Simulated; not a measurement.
# H2Br (doublet): B3LYP, wB97M-V, B2PLYP over a scan of the distance Br1–H2 along a hydrogen transfer, cc-pVDZ

How well do these functionals follow the top wave-function level for H2Br (doublet) over a scan of the distance Br1–H2 along a hydrogen transfer?

The runs use an electronic-structure code, Gaussian basis; cc-pVDZ, all electrons in the functionals, frozen cores in the correlation of double hybrids and RPA.

The runs, in order: B3LYP, wB97M-V, B2PLYP, at 1.321 Å; 1.421 Å; 1.512 Å; 1.603 Å; 1.694 Å; 1.785 Å; 1.876 Å; 1.967 Å; 2.058 Å.

1 further run of the same task is left out (for a known fault of the program).

**1. The geometry**

The geometry derives from fragments relaxed apart (PBE0/def2-TZVP) and kept rigid, so it is no stationary point. A hydrogen atom is moved between rigid fragments. No spin-orbit coupling is included. The filled d shell of Br may be among the frozen orbitals whatever the setting's name suggests; the logs give the count.

3 atoms, charge 0, spin multiplicity 2.

Atoms are counted from 1 here; the program's logs count them from 0.

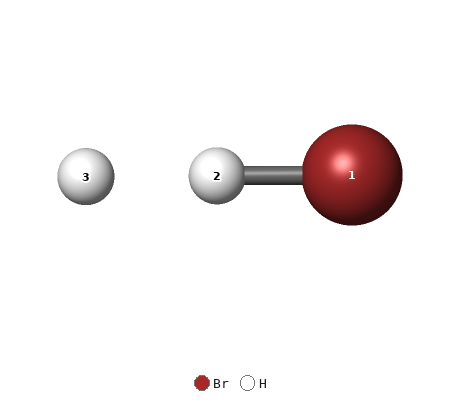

The structure; bromine red, hydrogen white; atoms are numbered from 1 in the order of the file.

No dispersion term is added; wB97M-V holds VV10 nonlocal correlation. B3LYP takes the VWN-RPA correlation.

The geometry shown and the zero of energy belong to the point 1.421 Å. The yardstick, FCI, and other wave-function levels (R restricted, U unrestricted, valence and pair active spaces) come from earlier runs.

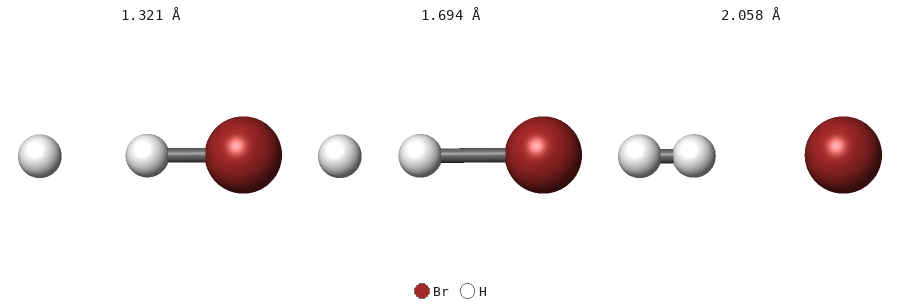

Three points of the scan; sticks are drawn by distance.

**2. B3LYP, 1.321 Å**

in.yaml reads:

```yaml
crystal:
  periodic: [false, false, false]
  atoms:
    - {symbol: Br, position_ang: [0.000000, 0.000000, -1.374667]}
    - {symbol: H, position_ang: [0.000000, 0.000000, -0.053667]}
    - {symbol: H, position_ang: [0.000000, 0.000000, 1.428333]}
basis:
  gaussian: {orbitals: cc-pVDZ}
magnetization: {spin_polarized: true, initial_magnetization: 1}
hamiltonian: {xc: {name: B3LYP}}
```

Run with:

```console
$ dft run in.yaml --threads 1 --pin off --events-out ev --progress --plain --max-ram 4096MiB --backend cpu
```

Log (excerpt; [...] marks lines left out):

```text
Functional definition: B3LYP
  name "B3LYP"
  cite "Stephens, Devlin, Chabalowski & Frisch, J. Phys. Chem. 98, 11623 (1994) doi:10.1021/j100096a001"
  cite "Becke, Phys. Rev. A 38, 3098 (1988) doi:10.1103/PhysRevA.38.3098"
  cite "Lee, Yang & Parr, Phys. Rev. B 37, 785 (1988) doi:10.1103/PhysRevB.37.785"
  cite "Vosko, Wilk & Nusair, Can. J. Phys. 58, 1200 (1980) doi:10.1139/p80-159"
[...]
405 factors; integrals over basis functions are off by at most 2.3e-3 eV
[...]
mean field -70076.13700471 eV, -2575.2505356113 hartree, gradient 6.9e-5 eV, S^2 0.751414; 0 other end points of the search recorded, 0 dependent functions left out
reference -70076.13717445 eV, -2575.2505418491 hartree; 19, 18 occupied and 18, 19 virtual orbitals, 405 factors
Total energy: -70076.13717445 eV, -2575.2505418491 hartree
```

Wall time 1.5 s (1 thread of AMD EPYC 7R13, shared host).

From the report: ⟨S²⟩ of the determinant 0.751 (pure doublet: 0.75).

**3. B3LYP, 1.421 Å**

in.yaml reads:

```yaml
crystal:
  periodic: [false, false, false]
  atoms:
    - {symbol: Br, position_ang: [0.000000, 0.000000, -1.407867]}
    - {symbol: H, position_ang: [0.000000, 0.000000, 0.012733]}
    - {symbol: H, position_ang: [0.000000, 0.000000, 1.395133]}
basis:
  gaussian: {orbitals: cc-pVDZ}
magnetization: {spin_polarized: true, initial_magnetization: 1}
hamiltonian: {xc: {name: B3LYP}}
```

The command is unchanged.

Log (excerpt; [...] marks lines left out):

```text
Functional definition: B3LYP
  name "B3LYP"
  cite "Stephens, Devlin, Chabalowski & Frisch, J. Phys. Chem. 98, 11623 (1994) doi:10.1021/j100096a001"
  cite "Becke, Phys. Rev. A 38, 3098 (1988) doi:10.1103/PhysRevA.38.3098"
  cite "Lee, Yang & Parr, Phys. Rev. B 37, 785 (1988) doi:10.1103/PhysRevB.37.785"
  cite "Vosko, Wilk & Nusair, Can. J. Phys. 58, 1200 (1980) doi:10.1139/p80-159"
[...]
407 factors; integrals over basis functions are off by at most 1.7e-3 eV
[...]
mean field -70076.40190039 eV, -2575.2602703480 hartree, gradient 1.4e-5 eV, S^2 0.753008; 0 other end points of the search recorded, 0 dependent functions left out
reference -70076.40206812 eV, -2575.2602765120 hartree; 19, 18 occupied and 18, 19 virtual orbitals, 407 factors
Total energy: -70076.40206812 eV, -2575.2602765120 hartree
```

Run time: 1.4 s. Hardware: 1 thread of AMD EPYC 7R13, shared host.

From the report: ⟨S²⟩ of the determinant 0.753 (pure doublet: 0.75).

**4. B3LYP, 1.512 Å**

in.yaml reads:

```yaml
crystal:
  periodic: [false, false, false]
  atoms:
    - {symbol: Br, position_ang: [0.000000, 0.000000, -1.438333]}
    - {symbol: H, position_ang: [0.000000, 0.000000, 0.073667]}
    - {symbol: H, position_ang: [0.000000, 0.000000, 1.364667]}
basis:
  gaussian: {orbitals: cc-pVDZ}
magnetization: {spin_polarized: true, initial_magnetization: 1}
hamiltonian: {xc: {name: B3LYP}}
```

Launched as before.

Log (excerpt; [...] marks lines left out):

```text
Functional definition: B3LYP
  name "B3LYP"
  cite "Stephens, Devlin, Chabalowski & Frisch, J. Phys. Chem. 98, 11623 (1994) doi:10.1021/j100096a001"
  cite "Becke, Phys. Rev. A 38, 3098 (1988) doi:10.1103/PhysRevA.38.3098"
  cite "Lee, Yang & Parr, Phys. Rev. B 37, 785 (1988) doi:10.1103/PhysRevB.37.785"
  cite "Vosko, Wilk & Nusair, Can. J. Phys. 58, 1200 (1980) doi:10.1139/p80-159"
[...]
405 factors; integrals over basis functions are off by at most 1.2e-3 eV
[...]
mean field -70076.46864979 eV, -2575.2627233432 hartree, gradient 2.3e-5 eV, S^2 0.755753; 0 other end points of the search recorded, 0 dependent functions left out
reference -70076.46881490 eV, -2575.2627294108 hartree; 19, 18 occupied and 18, 19 virtual orbitals, 405 factors
Total energy: -70076.46881490 eV, -2575.2627294108 hartree
```

Run time: 1.4 s. Hardware: 1 thread of AMD EPYC 7R13, shared host.

From the report: ⟨S²⟩ of the determinant 0.756 (pure doublet: 0.75).

From 1.421 Å: -1.5 kcal/mol.

**5. B3LYP, 1.603 Å**

in.yaml reads:

```yaml
crystal:
  periodic: [false, false, false]
  atoms:
    - {symbol: Br, position_ang: [0.000000, 0.000000, -1.468667]}
    - {symbol: H, position_ang: [0.000000, 0.000000, 0.134333]}
    - {symbol: H, position_ang: [0.000000, 0.000000, 1.334333]}
basis:
  gaussian: {orbitals: cc-pVDZ}
magnetization: {spin_polarized: true, initial_magnetization: 1}
hamiltonian: {xc: {name: B3LYP}}
```

Launched as before.

Log (excerpt; [...] marks lines left out):

```text
Functional definition: B3LYP
  name "B3LYP"
  cite "Stephens, Devlin, Chabalowski & Frisch, J. Phys. Chem. 98, 11623 (1994) doi:10.1021/j100096a001"
  cite "Becke, Phys. Rev. A 38, 3098 (1988) doi:10.1103/PhysRevA.38.3098"
  cite "Lee, Yang & Parr, Phys. Rev. B 37, 785 (1988) doi:10.1103/PhysRevB.37.785"
  cite "Vosko, Wilk & Nusair, Can. J. Phys. 58, 1200 (1980) doi:10.1139/p80-159"
[...]
405 factors; integrals over basis functions are off by at most 1.1e-3 eV
[...]
mean field -70076.48598395 eV, -2575.2633603619 hartree, gradient 2.7e-5 eV, S^2 0.759459; 0 other end points of the search recorded, 0 dependent functions left out
reference -70076.48614546 eV, -2575.2633662972 hartree; 19, 18 occupied and 18, 19 virtual orbitals, 405 factors
Total energy: -70076.48614546 eV, -2575.2633662972 hartree
```

It took 1.2 s on 1 thread of AMD EPYC 7R13, shared host.

From the report: ⟨S²⟩ of the determinant 0.759 (pure doublet: 0.75).

From 1.421 Å: -1.9 kcal/mol.

**6. B3LYP, 1.694 Å**

in.yaml reads:

```yaml
crystal:
  periodic: [false, false, false]
  atoms:
    - {symbol: Br, position_ang: [0.000000, 0.000000, -1.499000]}
    - {symbol: H, position_ang: [0.000000, 0.000000, 0.195000]}
    - {symbol: H, position_ang: [0.000000, 0.000000, 1.304000]}
basis:
  gaussian: {orbitals: cc-pVDZ}
magnetization: {spin_polarized: true, initial_magnetization: 1}
hamiltonian: {xc: {name: B3LYP}}
```

Launched as before.

Log (excerpt; [...] marks lines left out):

```text
Functional definition: B3LYP
  name "B3LYP"
  cite "Stephens, Devlin, Chabalowski & Frisch, J. Phys. Chem. 98, 11623 (1994) doi:10.1021/j100096a001"
  cite "Becke, Phys. Rev. A 38, 3098 (1988) doi:10.1103/PhysRevA.38.3098"
  cite "Lee, Yang & Parr, Phys. Rev. B 37, 785 (1988) doi:10.1103/PhysRevB.37.785"
  cite "Vosko, Wilk & Nusair, Can. J. Phys. 58, 1200 (1980) doi:10.1139/p80-159"
[...]
403 factors; integrals over basis functions are off by at most 1.8e-3 eV
[...]
mean field -70076.53631645 eV, -2575.2652100471 hartree, gradient 2.9e-5 eV, S^2 0.762025; 1 other end points of the search recorded, 0 dependent functions left out
reference -70076.53647361 eV, -2575.2652158226 hartree; 19, 18 occupied and 18, 19 virtual orbitals, 403 factors
Total energy: -70076.53647361 eV, -2575.2652158226 hartree
```

It took 1.2 s on 1 thread of AMD EPYC 7R13, shared host.

From the report: ⟨S²⟩ of the determinant 0.762 (pure doublet: 0.75).

From 1.421 Å: -3.1 kcal/mol.

**7. B3LYP, 1.785 Å**

in.yaml reads:

```yaml
crystal:
  periodic: [false, false, false]
  atoms:
    - {symbol: Br, position_ang: [0.000000, 0.000000, -1.529333]}
    - {symbol: H, position_ang: [0.000000, 0.000000, 0.255667]}
    - {symbol: H, position_ang: [0.000000, 0.000000, 1.273667]}
basis:
  gaussian: {orbitals: cc-pVDZ}
magnetization: {spin_polarized: true, initial_magnetization: 1}
hamiltonian: {xc: {name: B3LYP}}
```

Launched as before.

Log (excerpt; [...] marks lines left out):

```text
Functional definition: B3LYP
  name "B3LYP"
  cite "Stephens, Devlin, Chabalowski & Frisch, J. Phys. Chem. 98, 11623 (1994) doi:10.1021/j100096a001"
  cite "Becke, Phys. Rev. A 38, 3098 (1988) doi:10.1103/PhysRevA.38.3098"
  cite "Lee, Yang & Parr, Phys. Rev. B 37, 785 (1988) doi:10.1103/PhysRevB.37.785"
  cite "Vosko, Wilk & Nusair, Can. J. Phys. 58, 1200 (1980) doi:10.1139/p80-159"
[...]
403 factors; integrals over basis functions are off by at most 1.9e-3 eV
[...]
mean field -70076.65766750 eV, -2575.2696696162 hartree, gradient 2.7e-5 eV, S^2 0.761096; 1 other end points of the search recorded, 0 dependent functions left out
reference -70076.65782056 eV, -2575.2696752408 hartree; 19, 18 occupied and 18, 19 virtual orbitals, 403 factors
Total energy: -70076.65782056 eV, -2575.2696752408 hartree
```

It took 1.6 s on 1 thread of AMD EPYC 7R13, shared host.

From the report: ⟨S²⟩ of the determinant 0.761 (pure doublet: 0.75).

From 1.421 Å: -5.9 kcal/mol.

**8. B3LYP, 1.876 Å**

in.yaml reads:

```yaml
crystal:
  periodic: [false, false, false]
  atoms:
    - {symbol: Br, position_ang: [0.000000, 0.000000, -1.559667]}
    - {symbol: H, position_ang: [0.000000, 0.000000, 0.316333]}
    - {symbol: H, position_ang: [0.000000, 0.000000, 1.243333]}
basis:
  gaussian: {orbitals: cc-pVDZ}
magnetization: {spin_polarized: true, initial_magnetization: 1}
hamiltonian: {xc: {name: B3LYP}}
```

Launched as before.

Log (excerpt; [...] marks lines left out):

```text
Functional definition: B3LYP
  name "B3LYP"
  cite "Stephens, Devlin, Chabalowski & Frisch, J. Phys. Chem. 98, 11623 (1994) doi:10.1021/j100096a001"
  cite "Becke, Phys. Rev. A 38, 3098 (1988) doi:10.1103/PhysRevA.38.3098"
  cite "Lee, Yang & Parr, Phys. Rev. B 37, 785 (1988) doi:10.1103/PhysRevB.37.785"
  cite "Vosko, Wilk & Nusair, Can. J. Phys. 58, 1200 (1980) doi:10.1139/p80-159"
[...]
401 factors; integrals over basis functions are off by at most 1.9e-3 eV
[...]
mean field -70076.83220820 eV, -2575.2760838684 hartree, gradient 1.4e-5 eV, S^2 0.757655; 1 other end points of the search recorded, 0 dependent functions left out
reference -70076.83235855 eV, -2575.2760893936 hartree; 19, 18 occupied and 18, 19 virtual orbitals, 401 factors
Total energy: -70076.83235855 eV, -2575.2760893936 hartree
```

It took 1.3 s on 1 thread of AMD EPYC 7R13, shared host.

From the report: ⟨S²⟩ of the determinant 0.758 (pure doublet: 0.75).

From 1.421 Å: -9.9 kcal/mol.

**9. B3LYP, 1.967 Å**

in.yaml reads:

```yaml
crystal:
  periodic: [false, false, false]
  atoms:
    - {symbol: Br, position_ang: [0.000000, 0.000000, -1.590000]}
    - {symbol: H, position_ang: [0.000000, 0.000000, 0.377000]}
    - {symbol: H, position_ang: [0.000000, 0.000000, 1.213000]}
basis:
  gaussian: {orbitals: cc-pVDZ}
magnetization: {spin_polarized: true, initial_magnetization: 1}
hamiltonian: {xc: {name: B3LYP}}
```

Same command.

Log (excerpt; [...] marks lines left out):

```text
Functional definition: B3LYP
  name "B3LYP"
  cite "Stephens, Devlin, Chabalowski & Frisch, J. Phys. Chem. 98, 11623 (1994) doi:10.1021/j100096a001"
  cite "Becke, Phys. Rev. A 38, 3098 (1988) doi:10.1103/PhysRevA.38.3098"
  cite "Lee, Yang & Parr, Phys. Rev. B 37, 785 (1988) doi:10.1103/PhysRevB.37.785"
  cite "Vosko, Wilk & Nusair, Can. J. Phys. 58, 1200 (1980) doi:10.1139/p80-159"
[...]
401 factors; integrals over basis functions are off by at most 1.7e-3 eV
[...]
mean field -70076.98990139 eV, -2575.2818789861 hartree, gradient 1.1e-5 eV, S^2 0.754497; 1 other end points of the search recorded, 0 dependent functions left out
reference -70076.99005084 eV, -2575.2818844786 hartree; 19, 18 occupied and 18, 19 virtual orbitals, 401 factors
Total energy: -70076.99005084 eV, -2575.2818844786 hartree
```

Wall time 1.7 s (1 thread of AMD EPYC 7R13, shared host).

From the report: ⟨S²⟩ of the determinant 0.754 (pure doublet: 0.75).

From 1.421 Å: -13.6 kcal/mol.

**10. B3LYP, 2.058 Å**

in.yaml reads:

```yaml
crystal:
  periodic: [false, false, false]
  atoms:
    - {symbol: Br, position_ang: [0.000000, 0.000000, -1.620333]}
    - {symbol: H, position_ang: [0.000000, 0.000000, 0.437667]}
    - {symbol: H, position_ang: [0.000000, 0.000000, 1.182667]}
basis:
  gaussian: {orbitals: cc-pVDZ}
magnetization: {spin_polarized: true, initial_magnetization: 1}
hamiltonian: {xc: {name: B3LYP}}
```

Launched as before.

Log (excerpt; [...] marks lines left out):

```text
Functional definition: B3LYP
  name "B3LYP"
  cite "Stephens, Devlin, Chabalowski & Frisch, J. Phys. Chem. 98, 11623 (1994) doi:10.1021/j100096a001"
  cite "Becke, Phys. Rev. A 38, 3098 (1988) doi:10.1103/PhysRevA.38.3098"
  cite "Lee, Yang & Parr, Phys. Rev. B 37, 785 (1988) doi:10.1103/PhysRevB.37.785"
  cite "Vosko, Wilk & Nusair, Can. J. Phys. 58, 1200 (1980) doi:10.1139/p80-159"
[...]
401 factors; integrals over basis functions are off by at most 1.4e-3 eV
[...]
mean field -70077.01746631 eV, -2575.2828919784 hartree, gradient 1.1e-5 eV, S^2 0.752697; 1 other end points of the search recorded, 0 dependent functions left out
reference -70077.01761624 eV, -2575.2828974881 hartree; 19, 18 occupied and 18, 19 virtual orbitals, 401 factors
Total energy: -70077.01761624 eV, -2575.2828974881 hartree
```

Wall time 1.3 s (1 thread of AMD EPYC 7R13, shared host).

From the report: ⟨S²⟩ of the determinant 0.753 (pure doublet: 0.75).

From 1.421 Å: -14.2 kcal/mol.

**11. wB97M-V, 1.321 Å**

in.yaml reads:

```yaml
crystal:
  periodic: [false, false, false]
  atoms:
    - {symbol: Br, position_ang: [0.000000, 0.000000, -1.374667]}
    - {symbol: H, position_ang: [0.000000, 0.000000, -0.053667]}
    - {symbol: H, position_ang: [0.000000, 0.000000, 1.428333]}
basis:
  gaussian: {orbitals: cc-pVDZ}
magnetization: {spin_polarized: true, initial_magnetization: 1}
hamiltonian: {xc: {name: wB97M-V}}
output: {orbitals: {seedname: orbitals}}
```

Launched as before.

Log (excerpt; [...] marks lines left out):

```text
Functional definition: wB97M-V
  name "wB97M-V"
  cite "Mardirossian & Head-Gordon, J. Chem. Phys. 144, 214110 (2016) doi:10.1063/1.4952647"
  cite "Becke, J. Chem. Phys. 107, 8554 (1997) doi:10.1063/1.475007"
  cite "Vydrov & Van Voorhis, J. Chem. Phys. 133, 244103 (2010) doi:10.1063/1.3521275"
  # Of w^i u^j: cxij and so on, Table III.
[...]
  gx(w, u) = 1 - cx + cx01*u + cx10*w
[...]
405 factors; integrals over basis functions are off by at most 2.3e-3 eV
89 factors; integrals over basis functions are off by at most 1.4e-5 eV
[...]
mean field -70070.90851189 eV, -2575.0583920444 hartree, gradient 2.5e-5 eV, S^2 0.751107; 0 other end points of the search recorded, 0 dependent functions left out
reference -70070.90853691 eV, -2575.0583929637 hartree; 19, 18 occupied and 18, 19 virtual orbitals, 405 factors
Total energy: -70070.90853691 eV, -2575.0583929637 hartree
```

It took 3.6 s on 1 thread of AMD EPYC 7R13, shared host.

From the report: ⟨S²⟩ of the determinant 0.751 (pure doublet: 0.75).

[end of part 1 of 3]
